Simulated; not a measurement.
## Hf_Si in SiO2 (P3_121), charge 0

One charge state (0) of a substitutional impurity in SiO2 (P3_121), run in a cell of 72 host atoms with 1 Si taken out and 1 Hf put in.

Main program and level: unnamed code; plane-wave PAW DFT, r2SCAN; relaxation and single points of a defect supercell.

**1. Set-up**

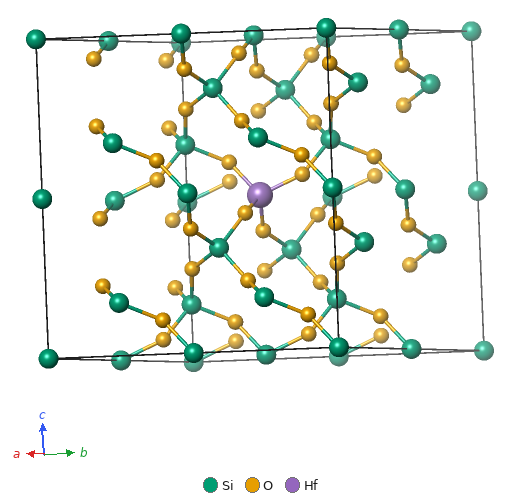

Start, viewed slightly off an axis; silicon teal, oxygen orange, hafnium purple. Bonds to atoms that aren't drawn are left out. Some periodic images of atoms are drawn too.

The cell holds 72 atoms: 23 Si, 48 O and 1 Hf. Cell: a = 9.842 Å, b = 9.842 Å, c = 10.833 Å, α = 90.0°, β = 90.0°, γ = 120.0°. It derives from SiO2 (space group P3_121). Nearest the centre at fractional (0.266, 0.266, 0.500): Hf10 at 0.00 Å, O9 at 1.61 Å, O14 at 1.61 Å, O16 at 1.62 Å, O4 at 1.62 Å, Si30 at 3.06 Å, Si38 at 3.06 Å, Si12 at 3.06 Å.

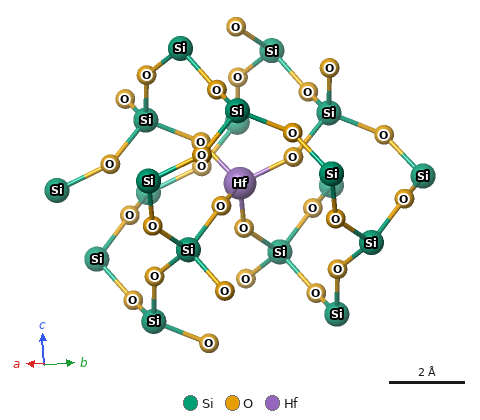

The atoms within 5 Å of the centre.

Coordinates:

```xyz
72
Lattice="9.8422 0.0000 0.0000 -4.9211 8.5236 0.0000 0.0000 0.0000 10.8331" Properties=species:S:1:pos:R:3 pbc="T T T"
Si    1.3066    2.2631    0.0000
Si   -1.1539    1.9987    3.6110
Si    2.3079    0.0000    1.8055
O     0.3072    1.7610    4.2497
O     0.7818    3.6474    0.6387
O    -1.0891    3.1152    2.4442
O     1.3715    1.1466    1.1668
O     3.2424    0.6144    2.9723
O     2.7678    2.5008    4.7778
Hf    1.3066    2.2631    5.4165
Si   -1.1539    1.9987    9.0276
Si    2.3079    0.0000    7.2220
O     0.3072    1.7610    9.6663
O     0.7818    3.6474    6.0552
O    -1.0891    3.1152    7.8608
O     1.3715    1.1466    6.5833
O     3.2424    0.6144    8.3889
O     2.7678    2.5008   10.1944
Si   -1.1539    6.5249    0.0000
Si   -3.6145    6.2605    3.6110
Si   -0.1527    4.2618    1.8055
O    -2.1533    6.0228    4.2497
O    -1.6787    7.9092    0.6387
O    -3.5496    7.3770    2.4442
O    -1.0891    5.4084    1.1668
O     0.7818    4.8762    2.9723
O     0.3072    6.7626    4.7778
Si   -1.1539    6.5249    5.4165
Si   -3.6145    6.2605    9.0276
Si   -0.1527    4.2618    7.2220
O    -2.1533    6.0228    9.6663
O    -1.6787    7.9092    6.0552
O    -3.5496    7.3770    7.8608
O    -1.0891    5.4084    6.5833
O     0.7818    4.8762    8.3889
O     0.3072    6.7626   10.1944
Si    6.2277    2.2631    0.0000
Si    3.7672    1.9987    3.6110
Si    7.2290    0.0000    1.8055
O     5.2283    1.7610    4.2497
O     5.7029    3.6474    0.6387
O     3.8320    3.1152    2.4442
O     6.2926    1.1466    1.1668
O     8.1635    0.6144    2.9723
O     7.6889    2.5008    4.7778
Si    6.2277    2.2631    5.4165
Si    3.7672    1.9987    9.0276
Si    7.2290    0.0000    7.2220
O     5.2283    1.7610    9.6663
O     5.7029    3.6474    6.0552
O     3.8320    3.1152    7.8608
O     6.2926    1.1466    6.5833
O     8.1635    0.6144    8.3889
O     7.6889    2.5008   10.1944
Si    3.7672    6.5249    0.0000
Si    1.3066    6.2605    3.6110
Si    4.7684    4.2618    1.8055
O     2.7678    6.0228    4.2497
O     3.2424    7.9092    0.6387
O     1.3715    7.3770    2.4442
O     3.8320    5.4084    1.1668
O     5.7029    4.8762    2.9723
O     5.2283    6.7626    4.7778
Si    3.7672    6.5249    5.4165
Si    1.3066    6.2605    9.0276
Si    4.7684    4.2618    7.2220
O     2.7678    6.0228    9.6663
O     3.2424    7.9092    6.0552
O     1.3715    7.3770    7.8608
O     3.8320    5.4084    6.5833
O     5.7029    4.8762    8.3889
O     5.2283    6.7626   10.1944
```

The host's dielectric constants go in as inputs: (2.49, 2.49, 2.52) for the electrons alone, (4.64, 4.64, 4.86) with the ions, computed on the host (DFPT, PBEsol, on the r2SCAN cell), and a cell off the functional's own equilibrium shifts the ionic part.

The cell's shortest repeat is 9.8 Å.

**2. Relaxation, r2SCAN**

Random displacements of about 0.05 Å break the site symmetry at the start, so that the relaxation can reach a distorted minimum if there is one. Forces are taken at one point at (¼, ¼, ¼).

Contents of q0.relax/input.yaml:

```yaml
crystal:
  lattice:
    - [4.92110207, 0.0, 0.0]
    - [-2.46055103, 4.2617994, 0.0]
    - [0.0, 0.0, 5.41653476]
  atoms:
    - { symbol: Si, position: [0.53102872, 0.53102872, 0.0] }
    - { symbol: Si, position: [0.0, 0.46897128, 0.66666667] }
    - { symbol: Si, position: [0.46897128, 0.0, 0.33333333] }
    - { symbol: O, position: [0.26903805, 0.413213, 0.78458424] }
    - { symbol: O, position: [0.586787, 0.85582505, 0.11791757] }
    - { symbol: O, position: [0.14417495, 0.73096195, 0.4512509] }
    - { symbol: O, position: [0.413213, 0.26903805, 0.21541576] }
    - { symbol: O, position: [0.73096195, 0.14417495, 0.5487491] }
    - { symbol: O, position: [0.85582505, 0.586787, 0.88208243] }
  supercell: [2, 2, 2]
  defects: [{ substitution: { at: 9, symbol: Hf } }]
basis:
  ecutwfc: 500
  xc_grid: 2
hamiltonian:
  xc: r2scan
  pseudopotentials: { kind: paw, paw: { folder: soft_1 } }
kpoints:
  mp_grid: { grid: [1, 1, 1], shift: [0.25, 0.25, 0.25] }
scf:
  occupations: { method: fixed }
  max_iter: 80
output:
  forces: true
  charged_corrections: { epsilon: [2.49, 2.49, 2.52], static_epsilon: [4.64, 4.64, 4.86] }
relax:
  f_tol: 0.02
  max_steps: 80
  random_displacement: { amplitude: 0.05, seed: 6090 }
checkpoint:
  write: "../q0.relax.run"
  compress: false
  write_wavefunctions: true
  write_every: 100000
```

Started as:

```console
$ dft run input.yaml --threads 4 --pin off --max-ram 15073MiB --backend cpu --events-out ev --progress --plain --runs-dir out
```

Numbers of over 12 decimals in the logs are rounded to 6 here.

What it wrote:

```text
[... repeated set-up lines and file paths are left out, and long positions are rounded to six places ...]
Engine: dft, aarch64-unknown-linux-gnu
Pseudopotentials: kind: paw
Pseudopotential: Si, paw, valence charge 4, recommended cutoff 500 eV (meta_gga), soft_1/Si.paw
Pseudopotential: O, paw, valence charge 6, recommended cutoff 500 eV (meta_gga), soft_1/O.paw
Pseudopotential: Hf, paw, valence charge 26, recommended cutoff 500 eV (meta_gga), soft_1/Hf.paw
Functional definition: r2SCAN
  parameter k0 = 0.174
  parameter k1 = 0.065
  parameter a1 = 4.9479
  exchange = r2scan_x(k0 = k0, k1 = k1, a1 = a1)
  correlation = r2scan_c
Crystal: 72 atoms, lattice volume = 908.797 Å³
Basis set: ecut = 500 eV, 23025 PW (Γ), exchange–correlation on 144×144×160 points (8 copies of the dense FFT grid, shifted against one another)
Bands: 275, of which v1, the nominal top of the filled ones, is band 203 counted from 1 (202 counted from 0)
Symmetry: 1 space group operations
k-points: 1
Non-local potential: Si, projectors of the file, l = 0: 2, l = 1: 2, l = 2: 1
Non-local potential: O, projectors of the file, l = 0: 2, l = 1: 2, l = 2: 1
Non-local potential: Hf, projectors of the file, l = 0: 3, l = 1: 2, l = 2: 2, l = 3: 3
PAW form: soft (Blöchl's): semilocal exchange-correlation on the pseudo side does not see the compensation charge
PAW frozen core: Si, regenerated for the run's functional (the file was generated under x = pbe(κ = 0.804, μ = 0.219515), c = pbe(β = 0.066725))
PAW frozen core: O, regenerated for the run's functional (the file was generated under x = pbe(κ = 0.804, μ = 0.219515), c = pbe(β = 0.066725))
PAW frozen core: Hf, regenerated for the run's functional (the file was generated under x = pbe(κ = 0.804, μ = 0.219515), c = pbe(β = 0.066725))
PAW one-centre angular grid: Si, 302 points (default); XC on 160 Gauss nodes
PAW one-centre angular grid: O, 302 points (default); XC on 160 Gauss nodes
PAW one-centre angular grid: Hf, 974 points (default); XC on 224 Gauss nodes
Initial density: superposition of atomic densities (chi_scale 0.1, normalization cell, long waves kept (reshape's long-wave potential 0.88 eV rms))
Initial wavefunctions: pseudopotential atomic-orbital guess
Functional: x = r2scan, c = r2scan; τ floored in thin density (d = 2e-4 eV/Å³)
SCF iter   1: F=—  HF=-57861.980765 eV  |F-HF|=—  |Δ(HF+E_count)|=         —  Δρ=1.44e-1  dr2=2.93e2  dr2_τ=2.41e1  ethr=3.10e-3  ⟨swp⟩=5.0  Hψ=1089  notcnv=0  defer=70
preconditioner: auto → Resta (q_TF=auto, 2.385 Å⁻¹)  ε∞=2.7  [insulator: Δε(μ)=0.025 eV  Ē_g=18.229 eV  n_scr=212 (ndim 8)  ℏωp=23.9 eV  f_vac=0.006  ε∞_Penn≈2.7]
SCF iter   2: F=—  HF=-57804.177605 eV  |F-HF|=—  |Δ(HF+E_count)|=    5.78e1  Δρ=4.96e-2  dr2=1.59e1  dr2_τ=7.29e0  ethr=3.10e-3  ⟨swp⟩=5.0  Hψ=772  notcnv=0  defer=68
SCF iter   3: F=—  HF=-57804.058589 eV  |F-HF|=—  |Δ(HF+E_count)|=   1.19e-1  Δρ=2.91e-2  dr2=4.36e0  dr2_τ=4.66e-1  ethr=3.10e-3  ⟨swp⟩=4.0  Hψ=648  notcnv=0  defer=68
SCF iter   4: F=—  HF=-57803.915008 eV  |F-HF|=—  |Δ(HF+E_count)|=   1.44e-1  Δρ=1.42e-2  dr2=1.04e0  dr2_τ=9.64e-2  ethr=1.07e-3  ⟨swp⟩=3.0  Hψ=491  notcnv=0  defer=70
SCF iter   5: F=—  HF=-57804.152074 eV  |F-HF|=—  |Δ(HF+E_count)|=   2.37e-1  Δρ=3.55e-3  dr2=9.00e-2  dr2_τ=1.76e-2  ethr=2.55e-4  ⟨swp⟩=3.0  Hψ=491  notcnv=0  defer=70
SCF iter   6: F=—  HF=-57804.144874 eV  |F-HF|=—  |Δ(HF+E_count)|=   7.20e-3  Δρ=1.42e-3  dr2=1.35e-2  dr2_τ=1.23e-3  ethr=2.22e-5  ⟨swp⟩=3.0  Hψ=414  notcnv=0  defer=70
SCF iter   7: F=—  HF=-57804.146127 eV  |F-HF|=—  |Δ(HF+E_count)|=   1.25e-3  Δρ=3.09e-4  dr2=7.11e-4  dr2_τ=6.84e-5  ethr=3.34e-6  ⟨swp⟩=2.0  Hψ=488  notcnv=0  defer=70
SCF iter   8: F=—  HF=-57804.147510 eV  |F-HF|=—  |Δ(HF+E_count)|=   1.38e-3  Δρ=1.90e-4  dr2=2.46e-4  dr2_τ=2.64e-5  ethr=1.75e-7  ⟨swp⟩=2.0  Hψ=410  notcnv=0  defer=70
SCF iter   9: F=—  HF=-57804.147505 eV  |F-HF|=—  |Δ(HF+E_count)|=   5.06e-6  Δρ=7.37e-5  dr2=3.35e-5  dr2_τ=3.74e-6  ethr=6.05e-8  ⟨swp⟩=2.0  Hψ=410  notcnv=0  defer=70
SCF iter  10: F=-57804.147500 eV  HF=-57804.147500 eV  |F-HF|=5.23e-7  |Δ(HF+E_count)|=   5.14e-6  Δρ=1.22e-5  dr2=1.13e-6  dr2_τ=1.41e-7  ethr=2.46e-9  ⟨swp⟩=5.0  Hψ=1028  notcnv=0
SCF 1 converged in 10 iterations: F = -57804.147500 eV  dr2 = 1.13e-6
  greatest PAW one-centre occupation: 0.998 electrons in one spin orbital (limit 2), on the Hf atom at site 9 (counted from 0), in its partial waves of l = 3
relax step   1: F+E_penalty+E_count = -57804.14750013 eV  Δ(F+E_penalty+E_count) = +0.000e0 eV  max|allowed force component| = 1.817e1 eV/Å  Δτ_max = 0.0000 Å  (10 SCF iters, dr2 threshold 1.00e-5 eV, accepted)
[... the SCF cycles and remarks between the steps are left out from here to the last step ...]
relax step   2: F+E_penalty+E_count = -57815.10565613 eV  Δ(F+E_penalty+E_count) = -1.096e1 eV  max|allowed force component| = 3.446e0 eV/Å  Δτ_max = 0.1972 Å  (7 SCF iters, dr2 threshold 1.00e-4 eV, accepted)
relax step   3: F+E_penalty+E_count = -57817.02620127 eV  Δ(F+E_penalty+E_count) = -1.921e0 eV  max|allowed force component| = 1.737e0 eV/Å  Δτ_max = 0.2000 Å  (7 SCF iters, dr2 threshold 1.00e-4 eV, accepted)
relax step   4: F+E_penalty+E_count = -57817.78645205 eV  Δ(F+E_penalty+E_count) = -7.603e-1 eV  max|allowed force component| = 2.549e-1 eV/Å  Δτ_max = 0.2000 Å  (6 SCF iters, dr2 threshold 1.00e-4 eV, accepted)
relax step   5: F+E_penalty+E_count = -57817.83411352 eV  Δ(F+E_penalty+E_count) = -4.766e-2 eV  max|allowed force component| = 6.428e-2 eV/Å  Δτ_max = 0.0736 Å  (7 SCF iters, dr2 threshold 4.06e-6 eV, accepted)
SCF iter   1: F=—  HF=-57817.833307 eV  |F-HF|=—  |Δ(HF+E_count)|=         —  Δρ=1.10e-3  dr2=7.65e-3  dr2_τ=5.09e-2  ethr=1.02e-5  ⟨swp⟩=6.0  Hψ=550  notcnv=0  defer=70
SCF iter   2: F=—  HF=-57817.834786 eV  |F-HF|=—  |Δ(HF+E_count)|=   1.48e-3  Δρ=4.96e-4  dr2=1.56e-3  dr2_τ=9.78e-5  ethr=1.88e-6  ⟨swp⟩=2.0  Hψ=489  notcnv=0  defer=70
SCF iter   3: F=—  HF=-57817.834551 eV  |F-HF|=—  |Δ(HF+E_count)|=   2.35e-4  Δρ=1.63e-4  dr2=1.31e-4  dr2_τ=2.22e-5  ethr=3.85e-7  ⟨swp⟩=2.0  Hψ=417  notcnv=0  defer=70
SCF iter   4: F=—  HF=-57817.834594 eV  |F-HF|=—  |Δ(HF+E_count)|=   4.28e-5  Δρ=7.73e-5  dr2=3.77e-5  dr2_τ=5.32e-6  ethr=3.23e-8  ⟨swp⟩=2.0  Hψ=417  notcnv=0  defer=70
SCF iter   5: F=—  HF=-57817.835348 eV  |F-HF|=—  |Δ(HF+E_count)|=   7.55e-4  Δρ=1.79e-5  dr2=2.41e-6  dr2_τ=3.09e-7  ethr=9.27e-9  ⟨swp⟩=2.0  Hψ=415  notcnv=0  defer=63
SCF iter   6: F=—  HF=-57817.835349 eV  |F-HF|=—  |Δ(HF+E_count)|=   3.48e-7  Δρ=7.22e-6  dr2=3.55e-7  dr2_τ=4.58e-8  ethr=5.93e-10  ⟨swp⟩=2.0  Hψ=415  notcnv=0  defer=63
SCF iter   7: F=-57817.835349 eV  HF=-57817.835349 eV  |F-HF|=4.25e-8  |Δ(HF+E_count)|=   2.03e-8  Δρ=3.37e-6  dr2=6.30e-8  dr2_τ=8.71e-9  ethr=2.46e-11  ⟨swp⟩=5.0  Hψ=943  notcnv=0
SCF 6 converged in 7 iterations: F = -57817.835349 eV  dr2 = 6.30e-8
relax step   6: F+E_penalty+E_count = -57817.83534871 eV  Δ(F+E_penalty+E_count) = -1.235e-3 eV  max|allowed force component| = 1.411e-2 eV/Å  Δτ_max = 0.0124 Å  (7 SCF iters, accepted)
NSCF: frozen V_eff on 1 k-points
the band table was solved once a step of the walk had ended and its energy, with any forces and stress, was formed, with the checks that follow a solve (1471 applications of the Hamiltonian). They found nothing against the state; [...]
iter 1 solved again at ethr=1.55e-11 eV; its pass at ethr=3.10e-3 eV (dr2=6.30e-8 eV) is discarded
SCF iter   1: F=—  HF=-57817.835349 eV  |F-HF|=—  |Δ(HF+E_count)|=         —  Δρ=3.37e-6  dr2=6.30e-8  dr2_τ=8.71e-9  ethr=1.55e-11  ⟨swp⟩=2.0  Hψ=767  notcnv=0
SCF iter   2: F=-57817.835349 eV  HF=-57817.835349 eV  |F-HF|=1.93e-8  |Δ(HF+E_count)|=   3.85e-8  Δρ=1.89e-6  dr2=2.30e-8  dr2_τ=1.60e-9  ethr=1.55e-11  ⟨swp⟩=4.0  Hψ=740  notcnv=0
SCF 7 converged in 2 iterations: F = -57817.835349 eV  dr2 = 2.30e-8
NSCF: frozen V_eff on 1 k-points
the band table was solved once a step of the walk had ended and its energy, with any forces and stress, was formed, with the checks that follow a solve (961 applications of the Hamiltonian). They found nothing against the state; [...]
SCF converged after 2 iterations
Free energy (F): -57817.835349 eV
Harris-Foulkes:  -57817.835349 eV  (|F-HF|=1.93e-8)
Internal energy: -57817.835349 eV  (E = F + TS)
E sigma→0 (E₀):  -57817.835349 eV
Fermi energy:    2.313972 eV
--- Per-component energies (eV) ---
  E_band       = -2156.249077
  E_kinetic    = 9762.056264
  E_local      = -33406.722439  (includes V_loc(G=0)·N_el)
  E_nonlocal   = 3032.016997
  E_hartree    = 13423.287466
  E_xc         = -4921.669672
  E_vxc        = -6453.284370  (∫ρ·V_xc dr)
  E_paw        = -27609.043539  (= ΣΔE_a)
  E_vpaw       = -2337.546957  (= ΣTr[D̂ρ^β])
  E_aug_tail   = 0.013654  (compensation charges beyond the density's cutoff)
  E_vtau       = 400.643847  (kinetic-family band-sum trace: ∫τ·v_τ [+ j·A + Jᵃ·Aᵃ] dr)
  E_ewald      = -18094.804498
  E_core_change = -2.969581  (= ΣΔE_core)
  E_smearing   = -0.000000  (= −TS)
  E_closure    = -0.000000  (closes the sum)
  Σ components = -57817.835349   (vs F -57817.835349, Δ=0.00e0)
--- Forces (eV/Å), atoms counted from 1 ---
  atom   1  Si     0.00254518     0.00022995     0.00148126
  atom   2  Si    -0.00271595    -0.00291722    -0.00838029
  [... 1 atom left out ...]
  atom   4  O      0.00202562    -0.00143138     0.00225093
  [... 4 atoms left out ...]
  atom   9  O      0.00374318     0.00129955    -0.00048111
  atom  10  Hf    -0.00364180    -0.01432087     0.00028719
  [... 1 atom left out ...]
  atom  12  Si     0.00250484    -0.00116483     0.00006166
  [... 1 atom left out ...]
  atom  14  O     -0.00334426     0.00231719     0.00395337
  [... 1 atom left out ...]
  atom  16  O     -0.00319247     0.00425468    -0.00245217
  [... 13 atoms left out ...]
  atom  30  Si     0.00087399     0.00560464     0.01010887
  [... 1 atom left out ...]
  atom  32  O     -0.00262454     0.00298911     0.00504425
  [... 5 atoms left out ...]
  atom  38  Si     0.00194228     0.00015296    -0.00873368
  [... 34 atoms left out ...]
  max |Σ_I F_I| component: 1.35e-3 eV/Å
--- Band table (eV) ---
  k-point 0: bands = ["-58.4778", "-26.8199", "-26.7818", "-26.7773", [... 267 left out ...] "15.0640", "15.1201", "15.1300", "15.1854"]
--- Relaxed structure (6 steps of the walk, 6 accepted, 0 SCFs on fresh bases) ---
  F+E_penalty+E_count = -57817.83534871 eV   max|allowed force component| = 1.411e-2 eV/Å
  atoms:
    - { symbol: Si, position: [0.272053, 0.272465, 0.000417] }
    - { symbol: Si, position: [-0.004323, 0.229511, 0.322878] }
    [... 1 atom left out ...]
    - { symbol: O, position: [0.134277, 0.199923, 0.366657] }
    [... 4 atoms left out ...]
    - { symbol: O, position: [0.476868, 0.308723, 0.437854] }
    - { symbol: Hf, position: [0.283117, 0.283490, 0.500431] }
    [... 1 atom left out ...]
    - { symbol: Si, position: [0.229089, -0.003980, 0.677927] }
    [... 1 atom left out ...]
    - { symbol: O, position: [0.308492, 0.477409, 0.562769] }
    [... 1 atom left out ...]
    - { symbol: O, position: [0.199472, 0.134622, 0.634210] }
    [... 13 atoms left out ...]
    - { symbol: Si, position: [0.230286, 0.521408, 0.674499] }
    [... 1 atom left out ...]
    - { symbol: O, position: [0.290802, 0.941610, 0.558498] }
    [... 5 atoms left out ...]
    - { symbol: Si, position: [0.520996, 0.230571, 0.326171] }
    [... 34 atoms left out ...]
```

It took 2.5 min on 4 threads of Arm Neoverse V1, shared host; peak memory 2.2 GiB; 9.8 min of CPU time.

The steps of the relaxation:

```tsv
step	energy less that of the first step (eV)	largest force component (eV/Å)
1	0.0000	18.1727
2	-10.9582	3.4462
3	-12.8787	1.7371
4	-13.6390	0.2549
5	-13.6866	0.0643
6	-13.6878	0.0141
```

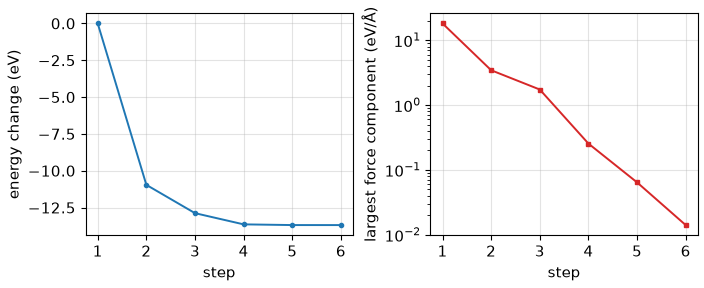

Energy and largest force along the relaxation.

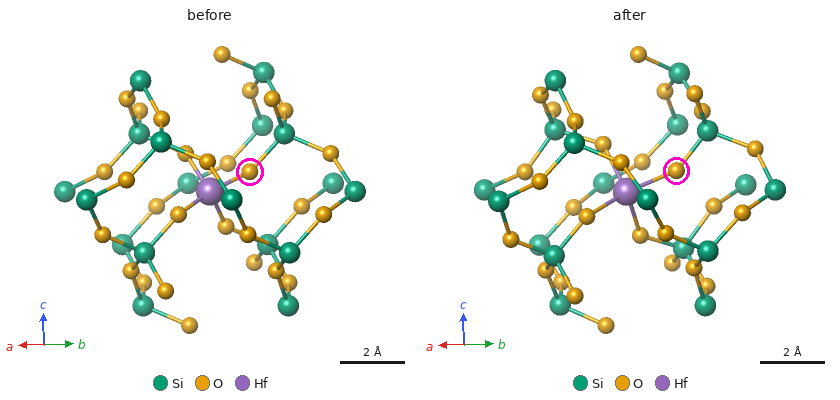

Before and after: the atoms that start within 5 Å of the centre. O14, which moves most, is ringed if it is among them.

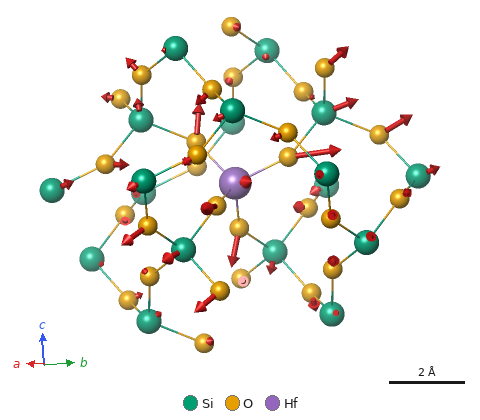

Displacements in the relaxation from the typed sites near the centre, exaggerated, the mean shift taken out; the longest in the cell stands for 0.43 Å.

The atoms that moved most (Å, from the sites as typed, ahead of the random displacement, the mean shift of all atoms taken out):

```tsv
atom	dx	dy	dz	length
O14	-0.092	0.420	0.037	0.432
O9	0.409	0.129	-0.039	0.431
O40	0.247	-0.085	-0.138	0.295
O34	-0.196	0.172	0.138	0.295
O16	-0.068	-0.001	0.283	0.291
O4	0.033	-0.059	-0.282	0.290
O42	0.175	-0.114	-0.149	0.257
O35	-0.186	0.094	0.148	0.256
```

The largest force component ends at 0.0141 eV/Å, within the tolerance of 0.02 eV/Å. The energy fell by 13.69 eV, counted from the randomly displaced start.

Neighbours of Hf10 at the end:

```tsv
atom	distance (Å)
O9	1.919
O14	1.919
O4	1.928
O16	1.928
Si12	3.237
Si2	3.238
Si30	3.245
Si38	3.246
```

[end of part 1 of 2]

[Logs are printed without paths, hosts, clocks, repeated set-up lines and the standing remarks that a program may print on its own settings, such as how far it seeks lower states.]

[Hosts, paths, dates, database ids (printed as entryN), source tags and the programs' standing remarks are cut or masked in the printed files.]

[A defect's name tells the site on which it was built; relaxed atoms can leave that site.]

[For some hosts the program warned that the k-mesh of the response run may be too coarse for force constants and the static dielectric constant; such warnings are not shown here.]
